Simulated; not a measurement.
# C₄H₃BrO: a spread of methods and bases

Aim: run C₄H₃BrO under a spread of inputs, and see what each costs and gives.

Program: an electronic-structure code, Gaussian basis. Level of theory: the settings change from run to run. These are calculated values, not measurements.

## 1. The relaxed structure

The geometry comes from an earlier relaxation with PBE0-D4 in a triple-zeta def2 set; it is a stationary point, not always the lowest conformer.

SMILES `Brc1ccco1`, 9 atoms, charge 0, spin multiplicity 1.

Atoms are counted from 1 here; the program's logs count them from 0.

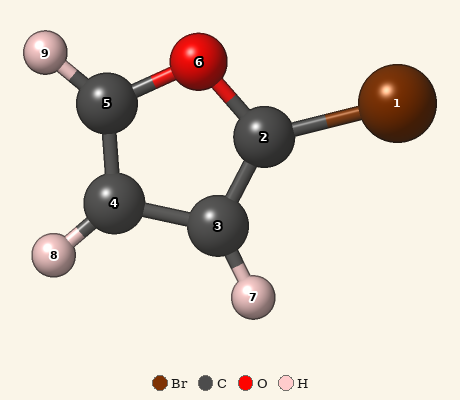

The structure; bromine brown, carbon dark grey, oxygen red, hydrogen pink; atoms are numbered from 1 in the order of the file.

## 2. SPW92/def2-TZVPP

This run has coordinates scaled by 0.96.

Contents of in.yaml:

```yaml
crystal:
  periodic: [false, false, false]
  atoms:
    - {symbol: Br, position_ang: [0.675121, 1.024320, -2.586962]}
    - {symbol: C, position_ang: [0.248588, 0.402426, -0.979238]}
    - {symbol: C, position_ang: [0.630876, -0.659063, -0.334700]}
    - {symbol: C, position_ang: [-0.034015, -0.611996, 0.862052]}
    - {symbol: C, position_ang: [-0.755594, 0.466604, 0.837975]}
    - {symbol: O, position_ang: [-0.590294, 1.099195, -0.288907]}
    - {symbol: H, position_ang: [1.296280, -1.375564, -0.670507]}
    - {symbol: H, position_ang: [0.022847, -1.296634, 1.636231]}
    - {symbol: H, position_ang: [-1.408847, 0.906264, 1.507639]}
basis:
  gaussian: {orbitals: def2-TZVPP}
hamiltonian: {xc: {name: SPW92}}
```

Command:

```console
dft run in.yaml --threads 4 --pin off --events-out ev --progress --plain --max-ram 10444MiB
```

What it wrote:

```text
Functional definition: SPW92
  name "SPW92"
  cite "Dirac, Proc. Camb. Phil. Soc. 26, 376 (1930) doi:10.1017/S0305004100016108"
  cite "Slater, Phys. Rev. 81, 385 (1951) doi:10.1103/PhysRev.81.385"
  cite "Perdew & Wang, Phys. Rev. B 45, 13244 (1992) doi:10.1103/PhysRevB.45.13244"
  exchange = slater_x
  correlation = pw_c
1424 factors; their error is unknown
mean field evaluation 1: about -76122.4853 eV, gradient 9.1e1 eV
mean field evaluation 2: about -76004.0627 eV, gradient 2.1e2 eV
mean field evaluation 4: about -76138.7039 eV, gradient 3.5e1 eV
mean field evaluation 8: about -76141.5665 eV, gradient 5.8e-1 eV
mean field evaluation 16: about -76141.5187 eV, gradient 2.1e-3 eV
mean field -76141.51866555 eV, -2798.1492003839 hartree, gradient 3.7e-5 eV, S^2 0.000000; 0 other end points of the search recorded, 0 dependent functions left out
reference -76141.51869963 eV, -2798.1492016363 hartree; 35, 35 occupied and 210, 210 virtual orbitals, 1424 factors
Total energy: -76141.51869963 eV, -2798.1492016363 hartree
```

Run time: 1.4 s. Hardware: 4 threads of Arm Neoverse V2, shared host.

## 3. PBE0/pcseg-2

Options: D4 dispersion, relativity set to none.

Contents of in.yaml:

```yaml
crystal:
  periodic: [false, false, false]
  atoms:
    - {symbol: Br, position_ang: [0.703251, 1.067001, -2.694752]}
    - {symbol: C, position_ang: [0.258946, 0.419194, -1.020039]}
    - {symbol: C, position_ang: [0.657162, -0.686524, -0.348646]}
    - {symbol: C, position_ang: [-0.035432, -0.637496, 0.897971]}
    - {symbol: C, position_ang: [-0.787078, 0.486046, 0.872891]}
    - {symbol: O, position_ang: [-0.614890, 1.144995, -0.300945]}
    - {symbol: H, position_ang: [1.350292, -1.432880, -0.698445]}
    - {symbol: H, position_ang: [0.023799, -1.350660, 1.704408]}
    - {symbol: H, position_ang: [-1.467549, 0.944025, 1.570457]}
basis:
  gaussian: {orbitals: pcseg-2}
hamiltonian: {xc: {name: PBE0}, dispersion: d4, pseudopotentials: {relativity: none}}
output: {forces: true}
```

Same command.

What it wrote, cut to the lines that bear on the results:

```text
Functional definition: PBE0
  name "PBE0"
  cite "Adamo & Barone, J. Chem. Phys. 110, 6158 (1999) doi:10.1063/1.478522"
  cite "Perdew, Burke & Ernzerhof, Phys. Rev. Lett. 77, 3865 (1996) doi:10.1103/PhysRevLett.77.3865"
  parent pbe
[...]
1352 factors; their error is unknown
[...]
mean field -76277.39692394 eV, -2803.1426342780 hartree, gradient 1.2e-5 eV, S^2 0.000000; 0 other end points of the search recorded, 0 dependent functions left out
[...]
reference -76277.39695578 eV, -2803.1426354482 hartree; 35, 35 occupied and 200, 200 virtual orbitals, 1352 factors
Total energy: -76277.60133993 eV, -2803.1501464274 hartree
Atom 0 at     0.703251     1.067001    -2.694752 Å, force     0.010263     0.013579    -0.036997 eV/Å
Atom 1 at     0.258946     0.419194    -1.020039 Å, force     0.002678    -0.026064     0.037108 eV/Å
Atom 2 at     0.657162    -0.686524    -0.348646 Å, force     0.015725    -0.008462    -0.024149 eV/Å
Atom 3 at    -0.035432    -0.637496     0.897971 Å, force    -0.004445    -0.010567     0.024129 eV/Å
Atom 4 at    -0.787078     0.486046     0.872891 Å, force    -0.025001     0.013536     0.033205 eV/Å
Atom 5 at    -0.614890     1.144995    -0.300945 Å, force    -0.000983    -0.006614     0.002889 eV/Å
Atom 6 at     1.350292    -1.432880    -0.698445 Å, force    -0.022606     0.022623     0.012971 eV/Å
Atom 7 at     0.023799    -1.350660     1.704408 Å, force    -0.001935     0.021449    -0.024271 eV/Å
Atom 8 at    -1.467549     0.944025     1.570457 Å, force     0.026305    -0.019479    -0.024885 eV/Å
Dipole moment:    -0.004925    -0.196682     0.262653 e Å
```

Run time: 4.7 s. Hardware: 4 threads of Arm Neoverse V2, shared host; peak memory 0.69 GiB.

Largest force 0.045 eV/Å, dipole 1.58 D.

## 4. SPW92/def2-TZVP

This run has multiplicity 3, atoms shaken by 0.03 Å, density fitting with cc-pVTZ-jkfit.

Contents of in.yaml:

```yaml
crystal:
  periodic: [false, false, false]
  atoms:
    - {symbol: Br, position_ang: [0.667682, 1.075831, -2.660659]}
    - {symbol: C, position_ang: [0.290029, 0.428268, -0.966471]}
    - {symbol: C, position_ang: [0.658571, -0.685912, -0.380538]}
    - {symbol: C, position_ang: [-0.040742, -0.658556, 0.840221]}
    - {symbol: C, position_ang: [-0.804502, 0.495017, 0.846866]}
    - {symbol: O, position_ang: [-0.625447, 1.176172, -0.314552]}
    - {symbol: H, position_ang: [1.353426, -1.470191, -0.718686]}
    - {symbol: H, position_ang: [0.011067, -1.329689, 1.686033]}
    - {symbol: H, position_ang: [-1.454547, 0.901766, 1.628660]}
basis:
  gaussian: {orbitals: def2-TZVP, fitting: {mean_field: cc-pVTZ-jkfit}}
magnetization: {spin_polarized: true, initial_magnetization: 2}
hamiltonian: {xc: {name: SPW92}}
output: {forces: true}
```

Same command.

What it wrote, cut to the lines that bear on the results:

```text
Functional definition: SPW92
  name "SPW92"
  cite "Dirac, Proc. Camb. Phil. Soc. 26, 376 (1930) doi:10.1017/S0305004100016108"
  cite "Slater, Phys. Rev. 81, 385 (1951) doi:10.1103/PhysRev.81.385"
  cite "Perdew & Wang, Phys. Rev. B 45, 13244 (1992) doi:10.1103/PhysRevB.45.13244"
[...]
692 factors; integrals over basis functions are off by at most 6.6e-1 eV
[...]
mean field -76137.89434308 eV, -2798.0160089898 hartree, gradient 2.4e-5 eV, S^2 2.003363; 6 other end points of the search recorded, 0 dependent functions left out
[...]
reference -76137.89437809 eV, -2798.0160102764 hartree; 36, 34 occupied and 185, 187 virtual orbitals, 692 factors
Total energy: -76137.89437809 eV, -2798.0160102764 hartree
Atom 0 at     0.667682     1.075831    -2.660659 Å, force    -0.157918    -0.342292     0.116034 eV/Å
Atom 1 at     0.290029     0.428268    -0.966471 Å, force     0.466997     4.209833    -4.121220 eV/Å
Atom 2 at     0.658571    -0.685912    -0.380538 Å, force     0.390734    -4.766487     4.150549 eV/Å
Atom 3 at    -0.040742    -0.658556     0.840221 Å, force     2.218248    -2.589325    -1.257593 eV/Å
Atom 4 at    -0.804502     0.495017     0.846866 Å, force    -1.691379     1.602513     1.441553 eV/Å
Atom 5 at    -0.625447     1.176172    -0.314552 Å, force    -1.263307     1.742485    -0.056639 eV/Å
Atom 6 at     1.353426    -1.470191    -0.718686 Å, force    -0.222763     0.456899     0.078014 eV/Å
Atom 7 at     0.011067    -1.329689     1.686033 Å, force     0.203054    -0.387500     0.057933 eV/Å
Atom 8 at    -1.454547     0.901766     1.628660 Å, force     0.056335     0.073874    -0.408631 eV/Å
Dipole moment:     0.053862    -0.221193     0.190157 e Å
```

Run time: 4.8 s. Hardware: 4 threads of Arm Neoverse V2, shared host.

Largest force 6.332 eV/Å, dipole 1.42 D, ⟨S²⟩ 2.003.

## 5. PBE-QIDH/cc-pVDZ

Options: charge -1, multiplicity 2, atoms shaken by 0.03 Å.

Contents of in.yaml:

```yaml
crystal:
  periodic: [false, false, false]
  atoms:
    - {symbol: Br, position_ang: [0.706518, 1.136628, -2.663534]}
    - {symbol: C, position_ang: [0.242670, 0.428098, -1.028522]}
    - {symbol: C, position_ang: [0.553990, -0.697464, -0.326292]}
    - {symbol: C, position_ang: [-0.037013, -0.605606, 0.841133]}
    - {symbol: C, position_ang: [-0.750132, 0.513065, 0.838660]}
    - {symbol: O, position_ang: [-0.630103, 1.103114, -0.272950]}
    - {symbol: H, position_ang: [1.393898, -1.420918, -0.736949]}
    - {symbol: H, position_ang: [0.046950, -1.311768, 1.680480]}
    - {symbol: H, position_ang: [-1.435268, 0.942550, 1.504581]}
basis:
  gaussian: {orbitals: cc-pVDZ}
total_charge: -1
magnetization: {spin_polarized: true, initial_magnetization: 1}
hamiltonian: {xc: {name: PBE-QIDH}}
```

The command is unchanged.

What it wrote, cut to the lines that bear on the results:

```text
Functional definition: PBE-QIDH
  name "PBE-QIDH"
  cite "Brémond, Sancho-García, Pérez-Jiménez & Adamo, J. Chem. Phys. 141, 031101 (2014) doi:10.1063/1.4890314"
  cite "Perdew, Burke & Ernzerhof, Phys. Rev. Lett. 77, 3865 (1996) doi:10.1103/PhysRevLett.77.3865"
[...]
1100 factors; integrals over basis functions are off by at most 9.0e-4 eV
[...]
mean field -76249.28244403 eV, -2802.1094461982 hartree, gradient 6.9e-6 eV, S^2 0.795681; 2 other end points of the search recorded, 0 dependent functions left out
14 core orbitals not correlated: weight in the atoms' cores, before any rotation towards them, 1.000 or more for the frozen orbitals, at most 0.000 for the correlated occupied ones
reference -76249.28245238 eV, -2802.1094465052 hartree; 22, 21 occupied and 76, 77 virtual orbitals, 1100 factors
second order -25.45563678 eV of doubles, -0.00000000 eV of singles
Total energy: -76257.76766464 eV, -2802.4212723042 hartree
```

Wall time 8.5 s (4 threads of Arm Neoverse V2, shared host).

⟨S²⟩ 0.796.

## 6. B2PLYP/pcseg-2

Set apart from the defaults: a grid of angular degree 23.

Contents of in.yaml:

```yaml
crystal:
  periodic: [false, false, false]
  atoms:
    - {symbol: Br, position_ang: [0.703251, 1.067001, -2.694752]}
    - {symbol: C, position_ang: [0.258946, 0.419194, -1.020039]}
    - {symbol: C, position_ang: [0.657162, -0.686524, -0.348646]}
    - {symbol: C, position_ang: [-0.035432, -0.637496, 0.897971]}
    - {symbol: C, position_ang: [-0.787078, 0.486046, 0.872891]}
    - {symbol: O, position_ang: [-0.614890, 1.144995, -0.300945]}
    - {symbol: H, position_ang: [1.350292, -1.432880, -0.698445]}
    - {symbol: H, position_ang: [0.023799, -1.350660, 1.704408]}
    - {symbol: H, position_ang: [-1.467549, 0.944025, 1.570457]}
basis:
  gaussian: {orbitals: pcseg-2, final_grid: {core_spheres: 8, valence_spheres: 7, degree: 23}}
hamiltonian: {xc: {name: B2PLYP}}
output: {forces: true}
```

Same command.

What it wrote, cut to the lines that bear on the results:

```text
Functional definition: B2PLYP
  name "B2PLYP"
  cite "Grimme, J. Chem. Phys. 124, 034108 (2006) doi:10.1063/1.2148954"
  cite "Becke, Phys. Rev. A 38, 3098 (1988) doi:10.1103/PhysRevA.38.3098"
  cite "Lee, Yang & Parr, Phys. Rev. B 37, 785 (1988) doi:10.1103/PhysRevB.37.785"
[...]
1445 factors; integrals over basis functions are off by at most 8.8e-4 eV
[...]
mean field -76266.88381287 eV, -2802.7562845725 hartree, gradient 6.9e-6 eV, S^2 0.000000; 0 other end points of the search recorded, 0 dependent functions left out
14 core orbitals not correlated: weight in the atoms' cores, before any rotation towards them, 1.000 or more for the frozen orbitals, at most 0.000 for the correlated occupied ones
reference -76266.88398835 eV, -2802.7562910213 hartree; 21, 21 occupied and 200, 200 virtual orbitals, 1445 factors
second order -35.49949490 eV of doubles, -0.00000000 eV of singles
[...]
Total energy: -76276.46885198 eV, -2803.1085282627 hartree
Atom 0 at     0.703251     1.067001    -2.694752 Å, force     0.073517     0.107689    -0.277827 eV/Å
Atom 1 at     0.258946     0.419194    -1.020039 Å, force     0.167955    -0.118999    -0.156313 eV/Å
Atom 2 at     0.657162    -0.686524    -0.348646 Å, force     0.202196    -0.274982    -0.033328 eV/Å
Atom 3 at    -0.035432    -0.637496     0.897971 Å, force     0.070403    -0.284658     0.235363 eV/Å
Atom 4 at    -0.787078     0.486046     0.872891 Å, force    -0.302999     0.064751     0.493071 eV/Å
Atom 5 at    -0.614890     1.144995    -0.300945 Å, force    -0.208333     0.386578    -0.110882 eV/Å
Atom 6 at     1.350292    -1.432880    -0.698445 Å, force    -0.089027     0.093356     0.047464 eV/Å
Atom 7 at     0.023799    -1.350660     1.704408 Å, force    -0.010975     0.094147    -0.100762 eV/Å
Atom 8 at    -1.467549     0.944025     1.570457 Å, force     0.097262    -0.067882    -0.096787 eV/Å
Dipole moment:    -0.002923    -0.198238     0.260867 e Å
```

Run time: 13 s. Hardware: 4 threads of Arm Neoverse V2, shared host; peak memory 0.8 GiB.

Largest force 0.582 eV/Å, dipole 1.57 D.

(Part 1 of 2 ends here.)
